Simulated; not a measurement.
# HfB: superlattices, part 2 of 2

Aim: for HfB, find the formation energy and gap of short-period superlattices.

DFT PBEsol, scalar-relativistic, plane waves, PAW. The steps go on from the part before.

## Step 10: Relaxing it

input.yaml

```yaml
crystal:
  lattice:
    - [3.3180717473, 0.0, 0.0]
    - [0.0, 3.3180717473, 0.0]
    - [0.0, 0.0, 14.0773861981]
  atoms:
    - { symbol: B, position: [0.0, 0.0, 0.0] }
    - { symbol: B, position: [0.5, 0.5, 0.1666666667] }
    - { symbol: Hf, position: [0.0, 0.0, 0.1666666667] }
    - { symbol: Hf, position: [0.5, 0.5, 0.0] }
    - { symbol: B, position: [0.0, 0.0, 0.3333333333] }
    - { symbol: B, position: [0.5, 0.5, 0.5] }
    - { symbol: Hf, position: [0.0, 0.0, 0.5] }
    - { symbol: Hf, position: [0.5, 0.5, 0.3333333333] }
    - { symbol: "N", position: [0.0, 0.0, 0.6666666667] }
    - { symbol: "N", position: [0.5, 0.5, 0.8333333333] }
    - { symbol: Hf, position: [0.0, 0.0, 0.8333333333] }
    - { symbol: Hf, position: [0.5, 0.5, 0.6666666667] }
basis:
  ecutwfc: 420
kpoints:
  mp_grid: { grid: [10, 10, 4] }
hamiltonian:
  xc: pbesol
scf:
  occupations: { method: gaussian, width: 0.1 }
output:
  forces: true
  stress: true
  eigenvalues: true
  populations: true
relax:
  adjacent_minimum: "off"
  f_tol: 0.01
  max_steps: 45
  cell: { stress_tol: 0.05 }
```

The run is started by

```console
$ dft run input.yaml --threads 2 --pin off --max-ram 5120MiB --backend cpu --events-out ev --progress --plain --runs-dir out
```

Log (excerpt; [...] marks lines left out):

```text
Warning: RAYON_NUM_THREADS=2 ignored (pool sized by the plan → 2); use --threads N
[...]
Pseudopotentials: kind: paw
Pseudopotential: B, paw, valence charge 3, recommended cutoff 420 eV (normal), B.paw
Pseudopotential: Hf, paw, valence charge 26, recommended cutoff 420 eV (normal), Hf.paw
Pseudopotential: N, paw, valence charge 5, recommended cutoff 420 eV (normal), N.paw
Functional definition: PBEsol
[...]
Crystal: 12 atoms, lattice volume = 154.986 Å³
Basis set: ecut = 420 eV, 3055 PW (Γ), exchange–correlation on 48×48×192 points (8 copies of the dense FFT grid, shifted against one another)
Bands: 107, of which v1, the nominal top of the filled ones, is band 89 counted from 1 (88 counted from 0)
Symmetry: 16 space group operations
Space group: P4/nmm (ITA 129), of the structure as read, at distance tolerance 5.4e-5 Å
k-points: 63 of 400
[...]
relax step   4: F+E_penalty+E_count = -94967.30523665 eV  Δ(F+E_penalty+E_count) = -8.821e-4 eV  max|allowed force component| = 9.577e-2 eV/Å  Δτ_max = 0.0089 Å  P = -0.078 GPa  Ω = 154.580 Å³  energy of the carried Pulay correction = +5.251e-4 eV  (6 SCF iters, dr2 threshold 1.20e-6 eV, accepted)
[...]
relax step   5: F+E_penalty+E_count = -94967.30809497 eV  Δ(F+E_penalty+E_count) = -2.858e-3 eV  max|allowed force component| = 2.648e-2 eV/Å  Δτ_max = 0.0091 Å  P = +0.071 GPa  Ω = 154.487 Å³  energy of the carried Pulay correction = +6.454e-4 eV  (7 SCF iters, dr2 threshold 8.52e-7 eV, accepted)
[...]
SCF iter   8: F=-94967.308253 eV  HF=-94967.308253 eV  |F-HF|=2.82e-8  |Δ(HF+E_count)|=   1.49e-8  Δρ=3.80e-6  dr2=2.82e-8  ethr=2.46e-11  ⟨swp⟩=8.6  Hψ=33427  notcnv=0
the search or the solves at the SCF's close seem to have found levels that the self-consistency loop had missed (the run counts 1). By its estimate they hold under 1e-12 electrons; where the run keeps them, the occupations were computed again with them
[...]
```

## Step 11: The output, continued: superlattice of 4 and 2 planes along [0 0 1]

The log, continued (excerpt; [...] marks lines left out):

```text
relax step   6: F+E_penalty+E_count = -94967.30825313 eV  Δ(F+E_penalty+E_count) = -1.582e-4 eV  max|allowed force component| = 1.602e-2 eV/Å  Δτ_max = 0.0030 Å  P = +0.018 GPa  Ω = 154.507 Å³  energy of the carried Pulay correction = +6.193e-4 eV  (8 SCF iters, dr2 threshold 4.38e-8 eV, accepted)
[...]
relax step   7: F+E_penalty+E_count = -94967.30831727 eV  Δ(F+E_penalty+E_count) = -6.415e-5 eV  max|allowed force component| = 1.392e-3 eV/Å  Δτ_max = 0.0018 Å  P = +0.020 GPa  Ω = 154.507 Å³  energy of the carried Pulay correction = +6.201e-4 eV  (8 SCF iters, dr2 threshold 1.60e-8 eV, accepted)
[...]
    - { symbol: B, position: [-2.3854201772391968e-36, 1.0628109700570678e-37, 0.3340562758988478] }
    - { symbol: B, position: [0.5, 0.5, 0.5050391619970214] }
    - { symbol: Hf, position: [-4.7236043113647793e-39, -6.376865820342407e-38, 0.5097925591164] }
    - { symbol: Hf, position: [0.5, 0.5, 0.3366135642271104] }
    - { symbol: N, position: [2.88612223424386e-36, 3.330141039512146e-37, 0.67265386384515] }
    - { symbol: N, position: [0.5, 0.5, 0.82734613615485] }
    - { symbol: Hf, position: [1.2423079338889282e-36, 1.6296434874208374e-37, 0.8312084887474742] }
    - { symbol: Hf, position: [0.5, 0.5, 0.6687915112525258] }
--- Löwdin populations: 12 sites ---
  site symbol       q [e]
     0      B      3.6624
     1      B      3.5762
     2     Hf     25.4173
     3     Hf     25.3808
     4      B      3.5762
     5      B      3.6624
     6     Hf     25.3808
     7     Hf     25.4173
     8      N      5.6435
     9      N      5.6435
    10     Hf     25.2103
    11     Hf     25.2103
  spilling = 0.001230 (of n_electrons = 178.000000)
```

Wall time 6.1 min (2 threads of Arm Neoverse V1, shared host); peak memory 1 GiB.

Step by step:

| step | energy from step 1 (eV/cell) | largest force component (eV/Å) | pressure (GPa) | volume (Å³) |
| --- | --- | --- | --- | --- |
| 1 | 0.0000 | 1.3656 | -0.94 | 154.99 |
| 2 | -0.0899 | 1.4236 | 1.70 | 153.79 |
| 3 | -0.2733 | 0.1122 | -0.35 | 154.75 |
| 4 | -0.2742 | 0.0958 | -0.08 | 154.58 |
| 5 | -0.2771 | 0.0265 | 0.07 | 154.49 |
| 6 | -0.2772 | 0.0160 | 0.02 | 154.51 |
| 7 | -0.2773 | 0.0014 | 0.02 | 154.51 |
| 8 | -0.2767 | 0.0013 | 0.02 | 154.51 |

Step 1 is the start. Step 8 repeats the geometry before on a plane-wave basis chosen anew for that cell, so the energy can jump there without any move; the table keeps such jumps.

| input's cell | before | after | change |
| --- | --- | --- | --- |
| a (Å) | 3.318 | 3.314 | -0.1 % |
| b (Å) | 3.318 | 3.314 | -0.1 % |
| c (Å) | 14.077 | 14.067 | -0.1 % |
| volume (Å³/atom) | 12.92 | 12.88 | -0.3 % |

The largest move, 0.14 Å, apart from the change of the cell, is shared by several atoms, Hf4 among them.

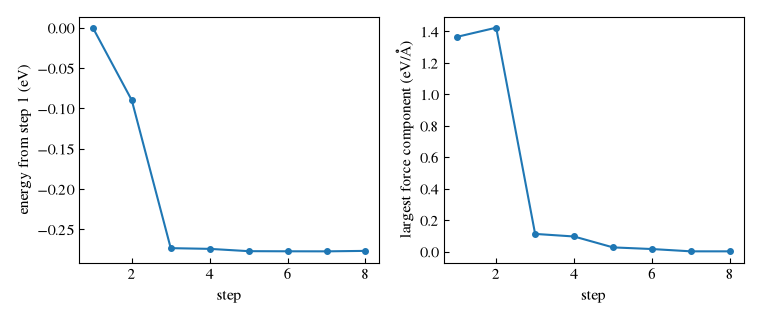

How energy and force went from step to step.

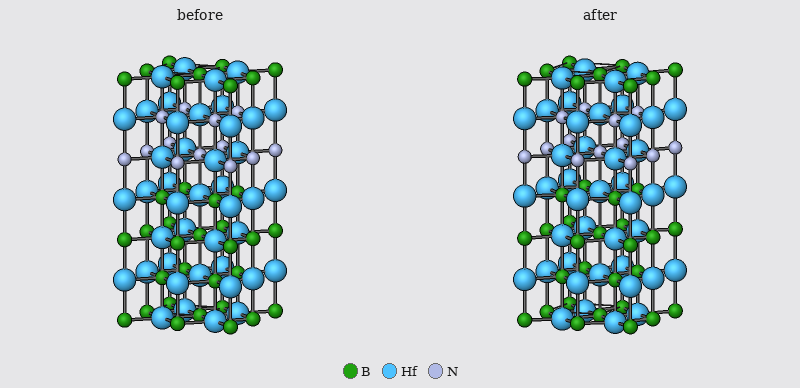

Before and after, at one scale, seen slightly off an axis. 2×2×1 cells are drawn; atoms on the faces stand again on the opposite ones.

By site:

| atom | Löwdin electrons |
| --- | --- |
| B1 | 3.66 |
| B2 | 3.58 |
| Hf3 | 25.42 |
| Hf4 | 25.38 |
| B5 | 3.58 |
| B6 | 3.66 |
| Hf7 | 25.38 |
| Hf8 | 25.42 |
| N9 | 5.64 |
| N10 | 5.64 |
| Hf11 | 25.21 |
| Hf12 | 25.21 |

The Löwdin counts miss 0.22 of the 178 electrons, which the atomic orbitals do not span, so they are no charges.

Read-outs of the relaxation:

```
formation energy (meV/atom) : -44.5
volume (Å³/atom)            : 12.88
gap on the mesh (eV)        : 0
```

## Step 12: Outcome

The summary covers parts 1 to 2.

```
                                                                       quantity                                                                         value
                         1/2 superlattice along [110] (run before this session)  formation energy -120.8 meV/atom; volume 12.11 Å³/atom; gap on the mesh 0 eV
                                                   4/4 superlattice along [001]   formation energy -23.5 meV/atom; volume 12.48 Å³/atom; gap on the mesh 0 eV
                                                   3/3 superlattice along [001]   formation energy -51.3 meV/atom; volume 12.47 Å³/atom; gap on the mesh 0 eV
                                                   4/2 superlattice along [001]   formation energy -44.5 meV/atom; volume 12.88 Å³/atom; gap on the mesh 0 eV
step 8, run with ecutrho_ratio 8, scf.algorithm density_mixing (against step 6)                                                                  0.0 meV/atom
```

In words: By formation energy the 1/2 superlattice along [110] comes lowest, at -120.8 meV/atom, and the 4/4 superlattice along [001] highest, at -23.5 meV/atom. A negative formation energy favours this order over the separate end members. Each relaxation kept the symmetry of its start. Spin-orbit coupling is left out for Hf.
